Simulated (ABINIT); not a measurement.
# A GW run on InSe (R3m) in ABINIT, with inputs changed

Aim: change inputs of a GW run on InSe (R3m) and see what moves.

Method: LDA and many-body steps on it, plane waves, in ABINIT 10.8.3.

## 1. Starting point

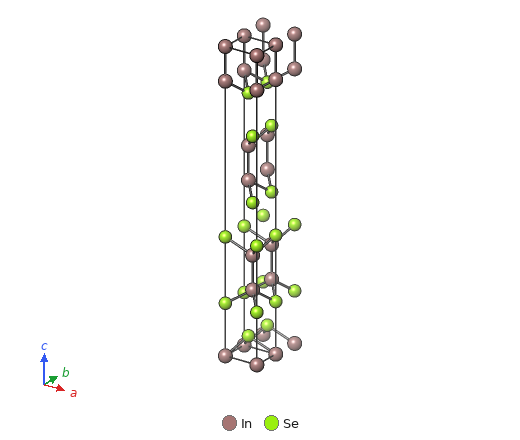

Start, viewed slightly off an axis; indium brown, selenium green. 1×2×1 cells are drawn. This picture shows the conventional cell, with its axes. Bonds to atoms that aren't drawn are left out. Some periodic images of atoms are drawn too.

The cell and positions come from the Crystallography Open Database and are kept as given unless a step says otherwise.

## 2. Screening, 4×4×4 mesh, 99 bands, screening to 87.1 eV

This step: ABINIT 10.8.3; RPA screening on LDA, plane waves, norm-conserving pseudopotentials.

The RPA dielectric matrix is built and inverted for each q.

run.abi reads:

```
acell 3*1.0 Angstrom
rprim 
  2.000000000018 1.154700538390 8.316666666700
  -2.000000000018 1.154700538390 8.316666666700
  -0.000000000000 -2.309401076779 8.316666666700
ntypat 2
znucl 49 34
natom 4
typat 1 1 2 2
xred 
  0.000000000000 0.000000000000 0.000000000000
  0.112200000000 0.112200000000 0.112200000000
  0.615500000000 0.615500000000 0.615500000000
  0.830000000000 0.830000000000 0.830000000000
pp_dirpath "pseudos"
pseudos "In.upf, Se.upf"
ecut 48
ngkpt 4 4 4
nshiftk 1
shiftk 0 0 0
kptopt 1
chksymbreak 0
istwfk *1
occopt 1
irdwfk 1
optdriver 3
nband 99
ecuteps 3.2
inclvkb 2
awtr 1
symchi 1
indata_prefix "in"
outdata_prefix "out"
tmpdata_prefix "tmp"
```

Started as:

```bash
> OMP_NUM_THREADS=1 mpirun -n 16 abinit run.abi > log
```

What it wrote:

```text
.Version 10.8.3 of ABINIT. v10.8.2 released Aug 2026.

 Symmetries : space group R3 m (#160); Bravais hR (rhombohedral)
[... echo of the input left out ...]
== DATASET  1 ==================================================================
-   mpi_nproc: 16, omp_nthreads: 1 (-1 if OMP is not activated)

--- !DatasetInfo
iteration_state: {dtset: 1, }
dimensions: {natom: 4, nkpt: 13, mband: 99, nsppol: 1, nspinor: 1, nspden: 1, mpw: 12415, }
cutoff_energies: {ecut:  48.0, pawecutdg:  -1.0, }
electrons: {nelect:   9.00000000E+01, charge:   0.00000000E+00, occopt:   1.00000000E+00, tsmear:   1.00000000E-02, }

 SCREENING: Calculation of the susceptibility and dielectric matrices

 Based on a program developped by R.W. Godby, V. Olevano, G. Onida, and L. Reining.
 Incorporated in ABINIT by V. Olevano, G.-M. Rignanese, and M. Torrent.
.Using double precision arithmetic ; gwpc =  8

[... cell and pseudopotentials left out ...]
--------------------------------------------------------------------------------

 ==== K-mesh for the wavefunctions ====
 Number of points in the irreducible wedge :    13
[... list of points left out ...]
 Together with  6 symmetry operations and time-reversal symmetry
 yields    64 points in the full Brillouin Zone.

 ==== Q-mesh for the screening function ====
 Number of points in the irreducible wedge :    13
[... list of points left out ...]
 Together with  6 symmetry operations and time-reversal symmetry
 yields    64 points in the full Brillouin Zone.

 setmesh: FFT mesh size selected  =    64x   64x   64
          total number of points  =       262144

 vcoul_init : cutoff-mode = AUXILIARY_FUNCTION
 q-points for optical limit:   1
     1)      0.000010    0.000020    0.000030

- screening: taking advantage of time-reversal symmetry
- Maximum band index for partially occupied states nbvw = 45
- Remaining bands to be divided among processors   nbcw = 54
- Number of bands treated by each node ~3

 Number of electrons calculated from density =   90.0000; Expected =   90.0000
 average of density, n =  0.115730
 r_s =    1.2730
 omega_plasma =   32.8155 [eV]

 calculating chi0 at frequencies [eV] :
  1    0.000000E+00    0.000000E+00
  2    0.000000E+00    3.281547E+01

--------------------------------------------------------------------------------
  q-point number  1        q = ( 0.000000, 0.000000, 0.000000) [r.l.u.]
--------------------------------------------------------------------------------
[... chi0 elements left out ...]
 For q-point:  0.000010 0.000020 0.000030
  dielectric constant = 105.4788
  dielectric constant without local fields = 116.3404

  Average fulfillment of the sum rule on Im[epsilon] for q-point    1 :     24.49  [%]
[... wings left out ...]
  q-point number  2        q = ( 0.250000, 0.000000, 0.000000) [r.l.u.]
--------------------------------------------------------------------------------
[... chi0 elements left out ...]
  Average fulfillment of the sum rule on Im[epsilon] for q-point    2 :     27.26  [%]

 [... 11 further q-points ...]
```

Elapsed: 15 min, on 16 MPI ranks of Arm Neoverse N1, shared host; peak memory 45 GiB; 4 h of CPU time.

Numbers from this step:

```yaml
eps_infinity_with_local_fields_on_this_mesh_along_the_program_s_q_direction: 105.5
the_same_without_local_fields: 116.3
plasma_frequency: 32.82 eV
plane_waves_in_the_screening_matrix: 187
```

Local fields lower ε∞ by 9 %. The value itself is an artefact of the mesh, where one narrow direct gap carries too much weight.

## 3. Base

The self-energy is evaluated for the states that the input lists, and the levels follow from it, in one-shot runs by the linearised quasiparticle equation.

This step: G0W0 on LDA, plane waves, norm-conserving pseudopotentials.

run.abi, as its differences from that of step 2:

```diff
@@ -25,8 +25,17 @@
 irdwfk 1
-optdriver 3
+optdriver 4
 nband 99
+gwcalctyp 0
+ecutsigx 48
+symsigma 1
+nkptgw 2
+kptgw 
+  0.5000000000 0.5000000000 0.5000000000
+  0.0000000000 0.0000000000 0.0000000000
+bdgw 
+  43 47
+  44 47
 ecuteps 3.2
-inclvkb 2
-awtr 1
-symchi 1
+irdscr 1
+ppmodel 1
 indata_prefix "in"
```

What it wrote:

```text
.Version 10.8.3 of ABINIT. v10.8.2 released Aug 2026.

 Symmetries : space group R3 m (#160); Bravais hR (rhombohedral)
[... echo of the input left out ...]
== DATASET  1 ==================================================================
-   mpi_nproc: 16, omp_nthreads: 1 (-1 if OMP is not activated)

--- !DatasetInfo
iteration_state: {dtset: 1, }
dimensions: {natom: 4, nkpt: 13, mband: 99, nsppol: 1, nspinor: 1, nspden: 1, mpw: 12415, }
cutoff_energies: {ecut:  48.0, pawecutdg:  -1.0, }
electrons: {nelect:   9.00000000E+01, charge:   0.00000000E+00, occopt:   1.00000000E+00, tsmear:   1.00000000E-02, }

 SIGMA: Calculation of the GW corrections

 Based on a program developped by R.W. Godby, V. Olevano, G. Onida, and L. Reining.
 Incorporated in ABINIT by V. Olevano, G.-M. Rignanese, and M. Torrent.
.Using double precision arithmetic ; gwpc =  8

[... cell and pseudopotentials left out ...]
--------------------------------------------------------------------------------

 ==== K-mesh for the wavefunctions ====
 Number of points in the irreducible wedge :    13
[... list of points left out ...]
 Together with  6 symmetry operations and time-reversal symmetry
 yields    64 points in the full Brillouin Zone.

 ==== Q-mesh for screening function ====
 Number of points in the irreducible wedge :    13
[... list of points left out ...]
 Together with  6 symmetry operations and time-reversal symmetry
 yields    64 points in the full Brillouin Zone.

 vcoul_init : cutoff-mode = AUXILIARY_FUNCTION
 q-points for optical limit:   1
     1)      0.000010    0.000020    0.000030
 setmesh: FFT mesh size selected  =   108x  108x  108
          total number of points  =      1259712

 Number of electrons calculated from density =   90.0000; Expected =   90.0000
 average of density, n =  0.115730
 r_s =    1.2730
 omega_plasma =   32.8155 [eV]

 === KS Band Gaps ===
  >>>> For spin  1
   Minimum direct gap =   0.1809 [eV], located at k-point      :   0.5000  0.5000  0.5000
   Fundamental gap    =   0.1809 [eV], Top of valence bands at :   0.5000  0.5000  0.5000
                                       Bottom of conduction at :   0.5000  0.5000  0.5000
 SIGMA fundamental parameters:
 PLASMON POLE MODEL  1
 number of plane-waves for SigmaX                12415
 number of plane-waves for SigmaC and W            187
 number of plane-waves for wavefunctions         12415
 number of bands                                    99
 number of independent spin polarizations            1
 number of spinorial components                      1
 number of k-points in IBZ                          13
 number of q-points in IBZ                          13
 number of symmetry operations                       6
 number of k-points in BZ                           64
 number of q-points in BZ                           64
 number of frequencies for dSigma/dE                 9
 frequency step for dSigma/dE [eV]                0.25
 number of omega for Sigma on real axis              0
 max omega for Sigma on real axis  [eV]           0.00
 zcut for avoiding poles [eV]                     0.10

 EPSILON^-1 parameters (SCR file):
 dimension of the eps^-1 matrix on file            187
 dimension of the eps^-1 matrix used               187
 number of plane-waves for wavefunctions         12415
 number of bands                                    99
 number of q-points in IBZ                          13
 number of frequencies                               2
 number of real frequencies                          1
 number of imag frequencies                          1

 matrix elements of self-energy operator (all in [eV])

 Perturbative Calculation

--- !SelfEnergy_ee
iteration_state: {dtset: 1, }
kpoint     : [   0.500,    0.500,    0.500, ]
spin       : 1
KS_gap     :    0.181
QP_gap     :    0.778
Delta_QP_KS:    0.597
data: !SigmaeeData |
     Band     E0 <VxcDFT>   SigX SigC(E0)      Z dSigC/dE  Sig(E)    E-E0       E
       43   3.565 -15.212 -17.429   2.588   0.780  -0.282 -14.922   0.290   3.855
       44   3.565 -15.212 -17.429   2.588   0.780  -0.282 -14.922   0.290   3.855
       45   4.702 -14.182 -15.128   1.412   0.788  -0.269 -13.815   0.367   5.069
       46   4.883 -13.370  -9.878  -2.287   0.800  -0.250 -12.406   0.964   5.847
       47   6.699 -12.181  -7.566  -3.412   0.801  -0.249 -11.217   0.964   7.662

--- !SelfEnergy_ee
iteration_state: {dtset: 1, }
kpoint     : [   0.000,    0.000,    0.000, ]
spin       : 1
KS_gap     :    2.851
QP_gap     :    3.692
Delta_QP_KS:    0.841
data: !SigmaeeData |
     Band     E0 <VxcDFT>   SigX SigC(E0)      Z dSigC/dE  Sig(E)    E-E0       E
       44   3.486 -15.060 -17.303   2.595   0.780  -0.283 -14.786   0.274   3.760
       45   3.486 -15.060 -17.303   2.595   0.780  -0.283 -14.786   0.274   3.760
       46   6.337 -14.108  -9.858  -2.839   0.791  -0.265 -12.993   1.116   7.453
       47   6.605 -12.170  -7.734  -3.304   0.804  -0.245 -11.260   0.910   7.514

== END DATASET(S) ==============================================================
================================================================================

 -outvars: echo values of variables after computation  --------
           etotal      0.0000000000E+00
            nband          99
             nkpt          13
          spgroup         160
 [... the other variables as echoed above ...]

 Calculation completed.
```

It took 50 s on 16 MPI ranks; peak memory 24 GiB; 13 min of CPU time.

This step gave:

* G0W0 gap on the points computed: 0.7780 eV
* starting gap on the mesh: 0.1810 eV
* k of the valence top: 0.5, 0.5, 0.5
* k of the conduction bottom: 0.5, 0.5, 0.5
* Z at the valence top: 0.788
* Z at the conduction bottom: 0.8
* least direct G0W0 gap on the computed points: 0.7780 eV

The gap on the mesh goes from 0.18 eV to 0.78 eV, a correction of +0.60 eV.

## 4. No symmetry in the self-energy

run.abi, as its differences from that of step 3:

```diff
@@ -29,3 +29,3 @@
 ecutsigx 48
-symsigma 1
+symsigma 0
 nkptgw 2
```

What it wrote:

```text
.Version 10.8.3 of ABINIT. v10.8.2 released Aug 2026.

 Symmetries : space group R3 m (#160); Bravais hR (rhombohedral)
[... echo of the input left out ...]
== DATASET  1 ==================================================================
-   mpi_nproc: 16, omp_nthreads: 1 (-1 if OMP is not activated)

--- !DatasetInfo
iteration_state: {dtset: 1, }
dimensions: {natom: 4, nkpt: 13, mband: 99, nsppol: 1, nspinor: 1, nspden: 1, mpw: 12415, }
cutoff_energies: {ecut:  48.0, pawecutdg:  -1.0, }
electrons: {nelect:   9.00000000E+01, charge:   0.00000000E+00, occopt:   1.00000000E+00, tsmear:   1.00000000E-02, }

 SIGMA: Calculation of the GW corrections

 Based on a program developped by R.W. Godby, V. Olevano, G. Onida, and L. Reining.
 Incorporated in ABINIT by V. Olevano, G.-M. Rignanese, and M. Torrent.
.Using double precision arithmetic ; gwpc =  8

[... cell and pseudopotentials left out ...]
--------------------------------------------------------------------------------

 ==== K-mesh for the wavefunctions ====
 Number of points in the irreducible wedge :    13
[... list of points left out ...]
 Together with  6 symmetry operations and time-reversal symmetry
 yields    64 points in the full Brillouin Zone.

 ==== Q-mesh for screening function ====
 Number of points in the irreducible wedge :    13
[... list of points left out ...]
 Together with  6 symmetry operations and time-reversal symmetry
 yields    64 points in the full Brillouin Zone.

 vcoul_init : cutoff-mode = AUXILIARY_FUNCTION
 q-points for optical limit:   1
     1)      0.000010    0.000020    0.000030
 setmesh: FFT mesh size selected  =   108x  108x  108
          total number of points  =      1259712

 Number of electrons calculated from density =   90.0000; Expected =   90.0000
[...]
number of omega for Sigma on real axis              0
 max omega for Sigma on real axis  [eV]           0.00
 zcut for avoiding poles [eV]                     0.10

 EPSILON^-1 parameters (SCR file):
 dimension of the eps^-1 matrix on file            187
 dimension of the eps^-1 matrix used               187
 number of plane-waves for wavefunctions         12415
 number of bands                                    99
 number of q-points in IBZ                          13
 number of frequencies                               2
 number of real frequencies                          1
 number of imag frequencies                          1

 matrix elements of self-energy operator (all in [eV])

 Perturbative Calculation

--- !SelfEnergy_ee
iteration_state: {dtset: 1, }
kpoint     : [   0.500,    0.500,    0.500, ]
spin       : 1
KS_gap     :    0.181
QP_gap     :    0.778
Delta_QP_KS:    0.597
data: !SigmaeeData |
     Band     E0 <VxcDFT>   SigX SigC(E0)      Z dSigC/dE  Sig(E)    E-E0       E
       43   3.565 -15.212 -17.429   2.588   0.780  -0.282 -14.922   0.290   3.855
       44   3.565 -15.212 -17.429   2.588   0.780  -0.282 -14.922   0.290   3.855
       45   4.702 -14.182 -15.128   1.412   0.788  -0.269 -13.815   0.367   5.069
[...]
--- !SelfEnergy_ee
iteration_state: {dtset: 1, }
kpoint     : [   0.000,    0.000,    0.000, ]
spin       : 1
KS_gap     :    2.851
QP_gap     :    3.692
Delta_QP_KS:    0.841
data: !SigmaeeData |
     Band     E0 <VxcDFT>   SigX SigC(E0)      Z dSigC/dE  Sig(E)    E-E0       E
[...]
46   6.337 -14.108  -9.858  -2.839   0.791  -0.265 -12.993   1.116   7.453
       47   6.605 -12.170  -7.734  -3.304   0.804  -0.245 -11.260   0.910   7.514

== END DATASET(S) ==============================================================
================================================================================

 -outvars: echo values of variables after computation  --------
           etotal      0.0000000000E+00
            nband          99
             nkpt          13
          spgroup         160
 [... the other variables as echoed above ...]

 Calculation completed.
```

It took 3.3 min on 16 MPI ranks; peak memory 24 GiB; 53 min of CPU time.

Numbers from this step:

| Item | Value |
| --- | --- |
| G0W0 gap on the points computed | 0.7780 eV |
| starting gap on the mesh | 0.1810 eV |
| k of the valence top | 0.5, 0.5, 0.5 |
| k of the conduction bottom | 0.5, 0.5, 0.5 |
| Z at the valence top | 0.788 |
| Z at the conduction bottom | 0.8 |
| least direct G0W0 gap on the computed points | 0.7780 eV |

Against G0W0 in ABINIT (4×4×4 mesh, 99 bands, screening to 87.1 eV, Godby-Needs plasmon pole), the gap moves by +0.000 eV.

## 5. Exchange cutoff

run.abi, as its differences from that of step 4:

```diff
@@ -28,4 +28,4 @@
 gwcalctyp 0
-ecutsigx 48
-symsigma 0
+ecutsigx 7.2
+symsigma 1
 nkptgw 2
```

What it wrote:

```text
.Version 10.8.3 of ABINIT. v10.8.2 released Aug 2026.

 Symmetries : space group R3 m (#160); Bravais hR (rhombohedral)
[... echo of the input left out ...]
== DATASET  1 ==================================================================
-   mpi_nproc: 16, omp_nthreads: 1 (-1 if OMP is not activated)

--- !DatasetInfo
iteration_state: {dtset: 1, }
dimensions: {natom: 4, nkpt: 13, mband: 99, nsppol: 1, nspinor: 1, nspden: 1, mpw: 12415, }
cutoff_energies: {ecut:  48.0, pawecutdg:  -1.0, }
electrons: {nelect:   9.00000000E+01, charge:   0.00000000E+00, occopt:   1.00000000E+00, tsmear:   1.00000000E-02, }

 SIGMA: Calculation of the GW corrections

 Based on a program developped by R.W. Godby, V. Olevano, G. Onida, and L. Reining.
 Incorporated in ABINIT by V. Olevano, G.-M. Rignanese, and M. Torrent.
.Using double precision arithmetic ; gwpc =  8

[... cell and pseudopotentials left out ...]
--------------------------------------------------------------------------------

 ==== K-mesh for the wavefunctions ====
 Number of points in the irreducible wedge :    13
[... list of points left out ...]
 Together with  6 symmetry operations and time-reversal symmetry
 yields    64 points in the full Brillouin Zone.

 ==== Q-mesh for screening function ====
 Number of points in the irreducible wedge :    13
[... list of points left out ...]
 Together with  6 symmetry operations and time-reversal symmetry
 yields    64 points in the full Brillouin Zone.

 vcoul_init : cutoff-mode = AUXILIARY_FUNCTION
 q-points for optical limit:   1
     1)      0.000010    0.000020    0.000030
 setmesh: FFT mesh size selected  =    72x   72x   72
          total number of points  =       373248

 Number of electrons calculated from density =   90.0000; Expected =   90.0000
[...]
number of omega for Sigma on real axis              0
 max omega for Sigma on real axis  [eV]           0.00
 zcut for avoiding poles [eV]                     0.10

 EPSILON^-1 parameters (SCR file):
 dimension of the eps^-1 matrix on file            187
 dimension of the eps^-1 matrix used               187
 number of plane-waves for wavefunctions         12415
 number of bands                                    99
 number of q-points in IBZ                          13
 number of frequencies                               2
 number of real frequencies                          1
 number of imag frequencies                          1

 matrix elements of self-energy operator (all in [eV])

 Perturbative Calculation

--- !SelfEnergy_ee
iteration_state: {dtset: 1, }
kpoint     : [   0.500,    0.500,    0.500, ]
spin       : 1
KS_gap     :    0.181
QP_gap     :    0.771
Delta_QP_KS:    0.590
data: !SigmaeeData |
     Band     E0 <VxcDFT>   SigX SigC(E0)      Z dSigC/dE  Sig(E)    E-E0       E
       43   3.565 -15.212 -16.153   2.588   0.780  -0.282 -13.927   1.285   4.850
       44   3.565 -15.212 -16.153   2.588   0.780  -0.282 -13.927   1.285   4.850
       45   4.702 -14.182 -13.998   1.412   0.788  -0.269 -12.924   1.258   5.961
[...]
--- !SelfEnergy_ee
iteration_state: {dtset: 1, }
kpoint     : [   0.000,    0.000,    0.000, ]
spin       : 1
KS_gap     :    2.851
QP_gap     :    3.650
Delta_QP_KS:    0.799
data: !SigmaeeData |
     Band     E0 <VxcDFT>   SigX SigC(E0)      Z dSigC/dE  Sig(E)    E-E0       E
[...]
46   6.337 -14.108  -8.691  -2.839   0.791  -0.265 -12.070   2.038   8.375
       47   6.605 -12.170  -6.873  -3.304   0.804  -0.245 -10.568   1.601   8.206

== END DATASET(S) ==============================================================
================================================================================

 -outvars: echo values of variables after computation  --------
           etotal      0.0000000000E+00
            nband          99
             nkpt          13
          spgroup         160
 [... the other variables as echoed above ...]

 Calculation completed.
```

Run time: 23 s. Hardware: 16 MPI ranks; peak memory 14 GiB.

This step gave:

* G0W0 gap on the points computed: 0.7700 eV
* starting gap on the mesh: 0.1810 eV
* k of the valence top: 0.5, 0.5, 0.5
* k of the conduction bottom: 0.5, 0.5, 0.5
* Z at the valence top: 0.788
* Z at the conduction bottom: 0.8
* least direct G0W0 gap on the computed points: 0.7700 eV

(Part 1 of 2 ends here.)

[Paths, hosts, dates, memory and timing lines, banners, echoed tables and standing remarks are left out of the program output.]

[Logs are printed without paths, hosts, clocks, repeated set-up lines and the standing remarks that a program may print on its own settings, such as how far it seeks lower states.]

[Runs of the session that timed out or met a known fault of the program may be left out.]

[Hosts, paths, dates, database ids (printed as entryN), source tags and the programs' standing remarks are cut or masked in the printed files.]

[G0W0 gaps are taken among the corrected bands and points alone; a level outside them can change the order at an edge.]

[Where the unnamed code stands beside ABINIT at settings called matched, ABINIT's density can come from a denser mesh and the files from another edition; pairs whose starting gaps differed by over 0.03 eV were left out, so agreement reads better than it is.]
